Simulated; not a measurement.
# Single-point calculation of C2H8Be2

- system: C2H8Be2
- method: RKS r2SCAN0-D4/def2-TZVP

The geometry comes from this level: PBE0-D4/def2-TZVP.

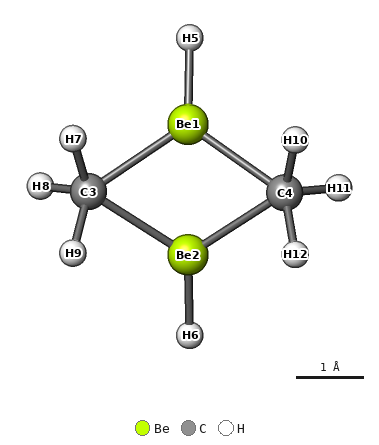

*The structure as given in the input (ball-and-stick view, seen on its broad side; atoms are numbered from 1 in the order of the input). Sticks mark near contacts.*

Bond lengths as drawn: Be–C 1.83 Å, Be–H 1.35 Å and C–H 1.09 to 1.10 Å.

## Results in brief

```tsv
quantity	value
outcome	converged
total energy	−3005.9008 eV
mean-field energy	−3005.8393 eV
dispersion energy	−0.0615 eV
SCF solution under orbital rotations	stable
HOMO	−8.15 eV
LUMO	−0.55 eV
hardware	2 threads of Intel Xeon, 84 GiB of memory available, shared host
wall time	1.6 s (CPU time 2.9 s)
peak memory	0.3 GiB
```

## The input
```yaml
crystal:
  periodic: [false, false, false]
  atoms:
    - {symbol: Be, position_ang: [-0.883450, 0.518572, 0.039851]}
    - {symbol: Be, position_ang: [0.762189, -0.419720, -0.542175]}
    - {symbol: C, position_ang: [-0.728047, -1.300558, 0.038060]}
    - {symbol: C, position_ang: [0.780100, 1.258133, 0.177490]}
    - {symbol: H, position_ang: [-2.042024, 1.204412, -0.015537]}
    - {symbol: H, position_ang: [1.713819, -0.936887, -1.343848]}
    - {symbol: H, position_ang: [-1.402107, -1.179587, 0.901120]}
    - {symbol: H, position_ang: [-1.297263, -1.821076, -0.731502]}
    - {symbol: H, position_ang: [0.043509, -2.004105, 0.389571]}
    - {symbol: H, position_ang: [0.306257, 1.718866, 1.058995]}
    - {symbol: H, position_ang: [0.994999, 2.067445, -0.519648]}
    - {symbol: H, position_ang: [1.752018, 0.894495, 0.547624]}
basis:
  gaussian: {orbitals: def2-TZVP, initial_orbitals: start.molden}
hamiltonian: {xc: {name: r2SCAN0}, dispersion: d4}
scf: {omitted_lower_state_checks: [starts]}
output: {orbitals: {seedname: orbitals}}
```

Launch command:
```bash
dft run in.yaml --threads 2 --pin off --events-out ev --progress --plain --max-ram 4352MiB
```

## Log
```
Functional definition: r2SCAN0
  name "r2SCAN0"
  cite "Bursch, Neugebauer, Ehlert & Grimme, J. Chem. Phys. 156, 134105 (2022) doi:10.1063/5.0086040"
  cite "Furness, Kaplan, Ning, Perdew & Sun, J. Phys. Chem. Lett. 11, 8208 (2020) doi:10.1021/acs.jpclett.0c02405"
  cite "Furness, Kaplan, Ning, Perdew & Sun, J. Phys. Chem. Lett. 11, 9248 (2020) doi:10.1021/acs.jpclett.0c03077"
  parent r2scan
  parameter a = 0.25
  parameter k0 = 0.174
  parameter k1 = 0.065
  parameter a1 = 4.9479
  exchange = (1 - a)*r2scan_x(k0 = k0, k1 = k1, a1 = a1) + a*exact_x
  correlation = r2scan_c
these checks for a lower state are left out or cut short: starts
994 factors; their error is unknown
mean field evaluation 1: about -3005.8187 eV, gradient 4.5e0 eV
mean field evaluation 2: about -3005.8442 eV, gradient 2.7e-2 eV
mean field evaluation 4: about -3005.8393 eV, gradient 9.9e-5 eV
mean field -3005.83932495 eV, -110.4625577608 hartree, gradient 1.7e-5 eV, S^2 0.000000; 0 other end points of the search recorded, 0 dependent functions left out
reference -3005.83933961 eV, -110.4625582998 hartree; 14, 14 occupied and 134, 134 virtual orbitals, 994 factors
Total energy: -3005.90081520 eV, -110.4648174860 hartree
Checks for a lower state left out: starts
```

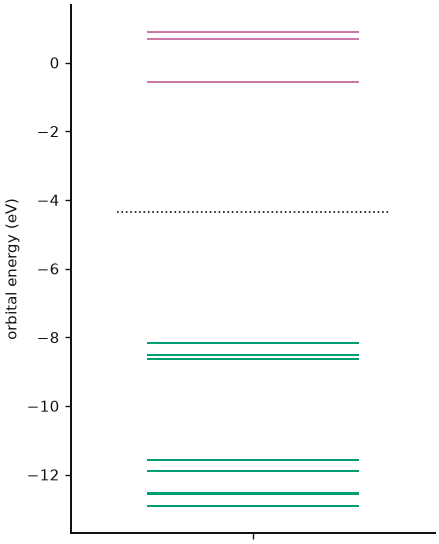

*Orbital energies near the frontier; the dotted line parts filled from empty levels, and levels within 0.02 eV of each other stand side by side.*

Highest filled −8.15 eV, lowest empty −0.55 eV, 7.60 eV apart.
